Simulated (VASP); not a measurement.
# Electron bands of LaSb

LaSb in the cubic space group Fm3̄m; a = 6.490 Å. The plot shows bands taken from a PBE calculation by VASP (a plane-wave cutoff of 350 eV and 6 × 6 × 6 k-points). Dots are the computed points. Zero is the Fermi level.

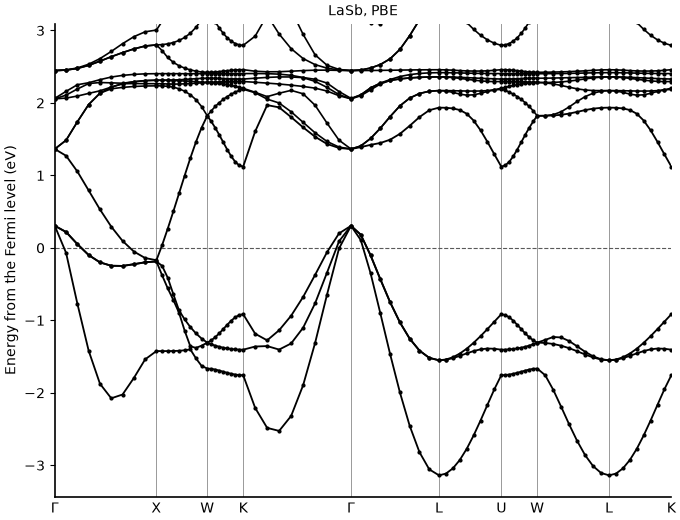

There is no gap: four bands pass through the Fermi level on the path. The lowest of them runs from −3.14 eV at L to 0.30 eV at Γ. Another, higher up, runs from −1.55 eV at L to 0.30 eV at Γ. The run leaves out spin–orbit coupling, which for Sb splits and shifts bands noticeably.

The run (VASP, SCF and bands, PBE, LaSb, 2 atoms, k-mesh 6×6×6, cutoff 350 eV) took 17 s on 4 MPI ranks of AMD EPYC 9R14 (Zen 4), shared host.
